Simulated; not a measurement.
# SiC (F-43m): Nb_Si, q = +1, part 2 of 2

Wanted: the geometry of Nb_Si at charge +1 in SiC (F-43m), and the states that it brings. We take a cell of 54 host atoms with 1 Si taken out and 1 Nb put in.

Plane-wave PAW DFT, r2SCAN; relaxation and single points of a defect supercell at fixed charge in a uniform background.

So far: Starting point; Geometry, r2SCAN.

### Step 2. Geometry, r2SCAN (continued)

Level of this step: plane-wave PAW DFT, r2SCAN; relaxation of all atoms of a defect supercell at fixed charge in a uniform background; PAW set soft_1.

Step by step:

```tsv
step	energy less that of the first step (eV)	largest force component (eV/Å)
1	0.0000	4.9267
2	-2.7869	1.4019
3	-3.3507	0.1817
4	-3.3569	0.0767
5	-3.3583	0.0167
6	-3.3584	0.0064
7	-3.3584	0.0066
8	-3.3585	0.0076
9	-3.3585	0.0134
```

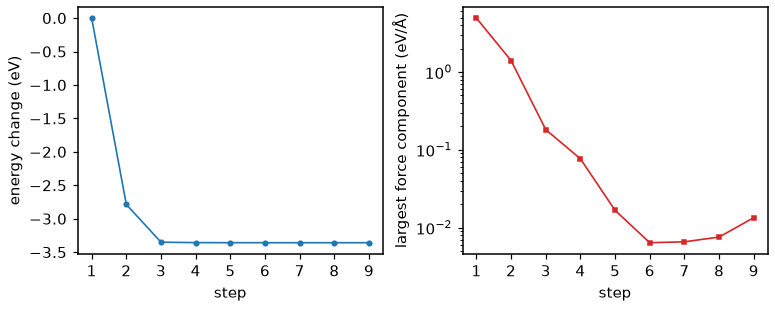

Energy and largest force along the relaxation.

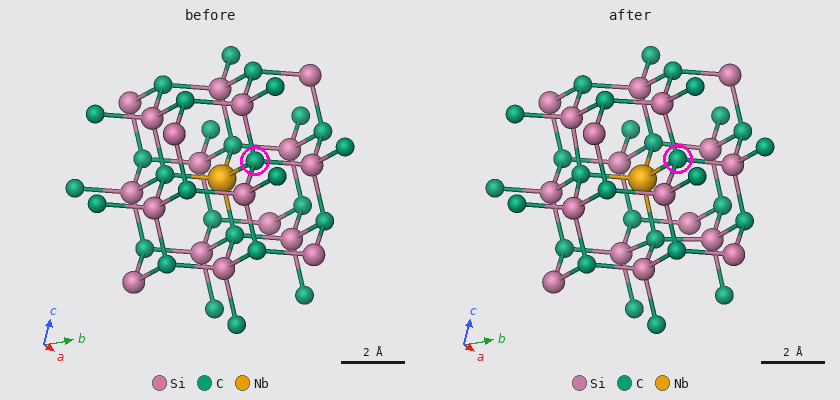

Before and after: the atoms that start within 5 Å of the centre. C36, which moves most, is ringed if it is among them.

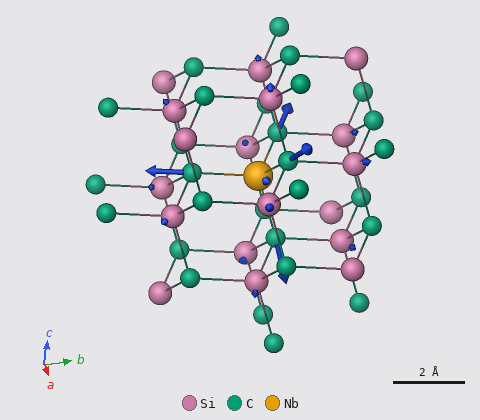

Displacements in the relaxation from the typed sites near the centre, exaggerated, the mean shift taken out; the longest in the cell stands for 0.16 Å.

The atoms that moved most (Å, from the sites as typed, ahead of the random displacement, the mean shift of all atoms taken out):

```tsv
atom	dx	dy	dz	length
C36	0.096	0.094	0.087	0.160
C34	-0.091	-0.091	0.075	0.149
C30	-0.080	0.075	-0.081	0.136
C18	0.075	-0.076	-0.076	0.132
Si31	0.025	0.024	-0.008	0.036
Nb35	0.007	0.013	0.031	0.034
Si53	0.000	0.024	0.021	0.032
Si23	0.024	-0.001	0.021	0.032
```

The largest force component ends at 0.0134 eV/Å, within the tolerance of 0.02 eV/Å. The energy fell by 3.36 eV, counted from the randomly displaced start.

Neighbours of Nb35 at the end:

```tsv
atom	distance (Å)
C36	2.017
C34	2.029
C30	2.037
C18	2.040
Si53	3.082
Si23	3.086
Si51	3.092
Si21	3.095
Si31	3.102
Si47	3.103
Si5	3.109
Si25	3.117
Si13	3.121
Si33	3.124
Si29	3.130
Si17	3.131
```

### Step 3. Single point on the relaxed structure

This run also reports how far each state near the gap is spread, and the spin density at the nuclei.

qp1_M2.point/input.yaml reads:

```yaml
crystal:
  checkpoint: "../qp1_M2.relax.run"
  host: checkpoint
total_charge: 1
basis:
  ecutwfc: 500
  xc_grid: 2
hamiltonian:
  xc: r2scan
  pseudopotentials: { kind: paw, paw: { folder: soft_1 } }
kpoints:
  mp_grid: { grid: [2, 2, 2], shift: [0.5, 0.5, 0.5] }
magnetization:
  spin_polarized: true
  initial_magnetization: 2
  spin_locking: { lock_magnetization: hard }
scf:
  occupations: { method: fixed }
  max_iter: 80
output:
  forces: true
  eigenvalues: true
  charged_corrections:
    epsilon: 7.06
    static_epsilon: 10.43
    defect_position: [0.333333, 0.666667, 0.666667]
  eigenstates: { localisation: true }
  populations: true
  efg: {}
checkpoint:
  read: "../qp1_M2.relax.run"
  write: "../qp1_M2.point.run"
  compress: false
  write_wavefunctions: false
  write_every: 100000
```

Command:

```bash
$ dft run input.yaml --threads 4 --pin off --max-ram 7536MiB --backend cpu --events-out ev --progress --plain --runs-dir out
```

Numbers of over 12 decimals in the logs are rounded to 6 here.

Log:

```text
[...]
crystal.checkpoint: the structure is that of <dir>, a `relax` run, at its step 9: its result, under r2scan at a charge of 1 e; 54 atoms read, 0 with a starting moment; crystal.structure_sha256 for this input is
Nb: output.efg is read without spin–orbit coupling, which moves field gradients at and beside such atoms by some per cent and up to a factor of two; PAW files take it under magnetization.noncollinear and magnetization.spin_orbit
[...]
Crystal: 54 atoms, lattice volume = 558.142 Å³
Basis set: ecut = 500 eV, 14163 PW (Γ), exchange–correlation on 144×144×144 points (8 copies of the dense FFT grid, shifted against one another)
Bands: 167, of which v1, the nominal top of the filled ones, is band 112 counted from 1 (111 counted from 0)
Symmetry: 1 space group operations
[...]
k-points: 4 of 8 (time reversal used)
[...]
Stability of the state it starts from, as read at its close in the collinear treatment: not read, because the mixer in use, unlike msr1, does not test its closes by its own steps (another_mixer); its run was given moments
Starting moments: Σ|m| = 2 μB on 54 of 54 sites; this step starts from the density that it was given
[...]
SCF iter   1: F=—  HF=-27996.539381 eV  |F-HF|=—  |Δ(HF+E_count)|=         —  Δρ=2.72e-7 (↑2.72e-7 ↓1.89e-7)  dr2=7.39e-10  dr2_τ=7.05e-12  dr2_m=2.47e-11  M=2.000 μB ∫|m|=2.029 μB  β_m=1.20  ethr=1.06e-12  ⟨swp⟩=3.5  Hψ=3159  notcnv=0
[...]
SCF iter   2: F=-27996.539381 eV  HF=-27996.539381 eV  |F-HF|=7.28e-12  |Δ(HF+E_count)|=  7.64e-11  Δρ=2.39e-7 (↑2.39e-7 ↓1.66e-7)  dr2=6.16e-10  dr2_τ=3.99e-12  dr2_m=1.25e-11  M=2.000 μB ∫|m|=2.029 μB  ethr=1.00e-12  ⟨swp⟩=2.0  Hψ=1509  notcnv=0
SCF 1 converged in 2 iterations: F = -27996.539381 eV  dr2 = 6.16e-10
[...]
this state was not tested for a lower state beside it, because the mixer in use, unlike msr1, does not test its closes by its own steps (another_mixer; see scf.mixing.algorithm and scf.lower_state_search)
SCF converged after 2 iterations
Magnetization: 2.0000 μB (113.0000 up, 111.0000 down)
Absolute magnetization: 2.0309 μB (∫|ρ↑−ρ↓|, with the PAW one-centre terms)
[...]
Per-site moments (μB) at R_I (Å): [(0.00351177, 0.775492), (0.035640, 0.775492), (0.00379246, 0.775613), [... 51 left out ...]
Free energy (F): -27996.539381 eV
[...]
Internal energy: -27996.539381 eV  (E = F + TS)
E sigma→0 (E₀):  -27996.539381 eV
Fermi energy:    10.647441 (↑ 11.757991, ↓ 9.536891) eV
[...]
--- Forces (eV/Å), atoms counted from 1 ---
  atom   1  Si     0.00219309    -0.00051267     0.00632728
  atom   2  C     -0.00271116     0.00111973    -0.00915910
  [... 2 atoms left out ...]
  atom   5  Si     0.00565458    -0.00042618     0.01092012
  [... 7 atoms left out ...]
  atom  13  Si     0.00448501     0.00683281     0.00575021
  [... 3 atoms left out ...]
  atom  17  Si     0.00387198    -0.00640444    -0.00082772
  atom  18  C     -0.00581351    -0.00008983    -0.00720718
  [... 6 atoms left out ...]
  atom  25  Si     0.00930330     0.00881156    -0.00139810
  [... 3 atoms left out ...]
  atom  29  Si    -0.00768597    -0.00194946    -0.00112012
  atom  30  C     -0.00652410     0.00543199     0.00908713
  [... 3 atoms left out ...]
  atom  34  C     -0.00231390     0.00696462     0.01060960
  atom  35  Nb     0.01350344     0.00095486    -0.00986876
  atom  36  C     -0.00686976     0.00165683     0.00499540
  [... 18 atoms left out ...]
  max |Σ_I F_I| component: 3.67e-3 eV/Å
--- PAW observables at the nuclei: V_zz in 10²¹ V/m², potentials from the cell's mean, atoms counted from 1 ---
  [... 8 lines on atoms farther from the defect left out ...]
  atom   5  Si V_zz =    -0.906810   η = 0.7500   by run symmetry: allowed
            electrostatic potential = -1361.889982 V   contact ρ = 12850.666725 e/Å³   contact ρ_s (e/Å³): all electrons +0.175953, valence +0.174667
  [... 14 lines on atoms farther from the defect left out ...]
  atom  13  Si V_zz =    +0.875710   η = 0.9557   by run symmetry: allowed
[...]
atom  17  Si V_zz =    -0.850896   η = 0.5216   by run symmetry: allowed
[...]
atom  18  C  V_zz =    -1.243054   η = 0.2052   by run symmetry: allowed
[...]
atom  25  Si V_zz =    +0.891234   η = 0.9340   by run symmetry: allowed
[...]
atom  29  Si V_zz =    -0.882675   η = 0.3806   by run symmetry: allowed
[...]
atom  30  C  V_zz =    -1.278859   η = 0.2539   by run symmetry: allowed
[...]
atom  34  C  V_zz =    -1.349661   η = 0.2950   by run symmetry: allowed
[...]
atom  35  Nb V_zz =    -2.479973   η = 0.9295   by run symmetry: allowed
[...]
atom  36  C  V_zz =    -1.415912   η = 0.0494   by run symmetry: allowed
[...]
--- Charged-cell corrections in eV (Makov–Payne, q = +1.000 e, ε = 7.060 of the electrons, 10.430 with the ions) ---
[...]
E_corr1          = +0.357746  (monopole, q²α_M/2εL)
  F Makov-Payne    = n/a  (the rows are of the electrons' constant alone; dft place-levels tells what screens the charge)
[...]
--- Band table (eV; the first three rows and the last of 8) ---
[...]
[... further k-points left out ...]
--- Löwdin populations: 54 sites ---
  site symbol       q [e]    m [muB]
     0     Si      2.9392     0.0060
     1      C      4.9429     0.0583
  [... 2 atoms left out ...]
     4     Si      2.9468     0.0246
  [... 7 atoms left out ...]
    12     Si      2.9404     0.0181
  [... 3 atoms left out ...]
    16     Si      2.9357     0.0137
    17      C      4.8991     0.0220
  [... 6 atoms left out ...]
    24     Si      2.9393     0.0159
  [... 3 atoms left out ...]
    28     Si      2.9359     0.0138
    29      C      4.8997     0.0231
  [... 3 atoms left out ...]
    33      C      4.9024     0.0214
    34     Nb     11.9566     0.3722
    35      C      4.9057     0.0110
  [... 18 atoms left out ...]
  spilling = 0.009865 (of n_electrons = 224.000000)
```

Run time: 53 s. Hardware: 4 threads of Arm Neoverse V1, shared host; peak memory 2.8 GiB.

From eigenstates.tsv, first k-point; energies on the run's zero. The participation number counts the atoms that a state is spread over, of 54; bands count from 0.

```tsv
spin	band	energy (eV)	occupation	participation	largest share on	share
down	105	8.838	1.00	32.8	C42	0.08
down	106	8.858	1.00	37.4	C6	0.04
down	107	8.977	1.00	36.2	C36	0.08
down	108	9.061	1.00	40.6	C24	0.05
down	109	9.097	1.00	40.4	C32	0.05
down	110	9.537	1.00	36.0	C38	0.04
down	111	9.574	0.00	35.6	C10	0.04
down	112	12.125	0.00	4.2	Nb35	0.48
down	113	12.256	0.00	5.1	Nb35	0.43
down	114	12.460	0.00	37.1	Nb35	0.09
down	115	12.679	0.00	41.6	Nb35	0.08
up	107	8.932	1.00	37.8	C36	0.07
up	108	8.993	1.00	40.1	C54	0.05
up	109	8.996	1.00	39.5	C32	0.06
up	110	9.455	1.00	35.8	C10	0.04
up	111	9.457	1.00	36.0	C38	0.04
up	112	11.758	1.00	3.8	Nb35	0.50
up	113	11.920	0.00	3.9	Nb35	0.49
up	114	12.359	0.00	34.4	Nb35	0.10
up	115	12.589	0.00	42.9	Nb35	0.07
up	116	12.592	0.00	41.3	Nb35	0.08
up	117	13.019	0.00	39.8	Nb35	0.09
```

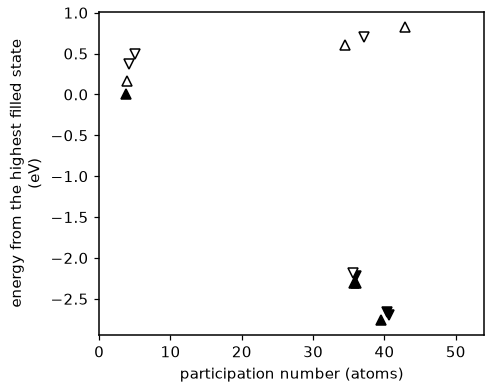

States next to the filling edge at the first k-point: energy against spread. Filled marks are occupied, open marks empty; triangles up and down are the spins.

Under r2SCAN at the first k-point of a 2×2×2 shifted mesh, the highest filled state is spin up, spread over 4 of 54 atoms, and the lowest empty one, 2.18 eV below it, is spin down, spread over 36 of 54 atoms.

Valence electrons by atom (Löwdin), nearest atoms first, with the excess over far atoms of the same element, which can also hold differences between inequivalent host sites (the log counts sites from 0):

```tsv
atom	distance from the centre (Å)	electrons	excess
Nb35	0.03	11.957	-
C18	2.02	4.899	-0.048
C30	2.02	4.900	-0.047
C34	2.04	4.902	-0.045
C36	2.05	4.906	-0.041
Si17	3.10	2.936	-0.001
Si13	3.10	2.940	0.004
Si5	3.10	2.947	0.010
```

The largest moments in the atoms' spheres: Nb35 0.16, C2 0.04, C44 0.04, C40 0.04, C10 0.03, C12 0.03 μB.

Isotropic hyperfine couplings from the contact spin densities (Fermi contact term with core polarisation, no dipolar part), the largest:

```tsv
atom	isotope	distance from the centre (Å)	contact spin density (e/Å³)	A (MHz)
Nb35	93Nb	0.03	-0.680	-55.3
C42	13C	4.75	0.240	20.0
C50	13C	4.74	0.184	15.3
C20	13C	4.75	0.168	14.0
C32	13C	4.74	0.165	13.8
C24	13C	4.75	0.146	12.2
Si5	29Si	3.10	0.176	-11.6
C54	13C	4.74	0.136	11.3
Si47	29Si	3.11	0.167	-11.0
C10	13C	5.66	0.126	10.5
```

From the caveats of place-levels on the r2SCAN run of this state at a 2×2×2 shifted mesh, each cut to its opening words:

- charge +1 (2 μB): it parts from the run at its places by a charge that spreads by about 2.7 Å along one vector (1.3 Å or more is wide), by its potential at epsilon 7.06, taken [...]
- charge +1 (2 μB): its alignment with the host at atomic sites is doubtful: the mean over the far sites moves by +0.1235 eV from their farther parts to their nearer, more than [...]
- charge +1 (2 μB): its moments are held at its close (magnetization.spin_locking), by a field of 1.140 eV a Bohr magneton, and its energy and levels are of the state that this [...]
- charge +1 (2 μB): filled levels lie above empty ones at the fixed electron count
- charge +1 (2 μB): flagged: stability check not made

### Step 4. Summary of results

| Quantity | Value |
| --- | --- |
| charge | +1 |
| total moment | 2.00 μB, locked in the input |
| energy over the lowest state of this charge, uncorrected | 2.30 eV |
| energy gained in the first finished relaxation of this state as set up | 3.36 eV, from the randomly displaced start |
| largest displacement from the ideal sites | 0.16 Å |
| neighbours of Nb35 | C 2.02, C 2.03, C 2.04, C 2.04, Si 3.08, Si 3.09, Si 3.09, Si 3.09, Si 3.10, Si 3.10, Si 3.11, Si 3.12, Si 3.12, Si 3.12 Å |
| move of Nb35 off its site | 0.03 Å |
| highest filled state at the first k-point | spin up, spread over 4 of 54 atoms |
| lowest empty state at the first k-point | 2.18 eV below it, spin down, spread over 36 of 54 atoms |

What this shows: At charge +1 the cell relaxes by 3.36 eV from its start (a figure that depends in part on that start) in its first finished relaxation; after the last one (r2SCAN) atoms stand up to 0.16 Å from the ideal sites; at the first k-point the highest filled state is spread over 4 of 54 atoms and the lowest empty one lies 2.18 eV below it. place-levels (r2SCAN) holds charge +1 at 0 μB (lowest) and 2 μB (2.21 eV over the lowest), and puts (+1/0) at 1.76 eV (with band filling) (no change of the lowest state) above the valence top, with a gap of 1.71 eV. Another run of this charge, with another spin or start, lies 2.30 eV lower under r2SCAN at a 2×2×2 shifted mesh, so this is not the ground state. The energy fell by 3.358 eV from the randomly displaced start; against the sites as typed, C36 ends farthest off, by 0.16 Å, once the mean shift is taken out. Under r2SCAN the spin or a carrier reads as spread out; as far as it is, those hyperfine couplings shrink as the cell grows and aren't those of a centre alone. What this leaves open: r2SCAN makes the gap too small and tends to spread out bound carriers.

[Logs are printed without paths, hosts, clocks, repeated set-up lines and the standing remarks that a program may print on its own settings, such as how far it seeks lower states.]

[Hosts, paths, dates, database ids (printed as entryN), source tags and the programs' standing remarks are cut or masked in the printed files.]

[A defect's name tells the site on which it was built; relaxed atoms can leave that site.]

[For some hosts the program warned that the k-mesh of the response run may be too coarse for force constants and the static dielectric constant; such warnings are not shown here.]
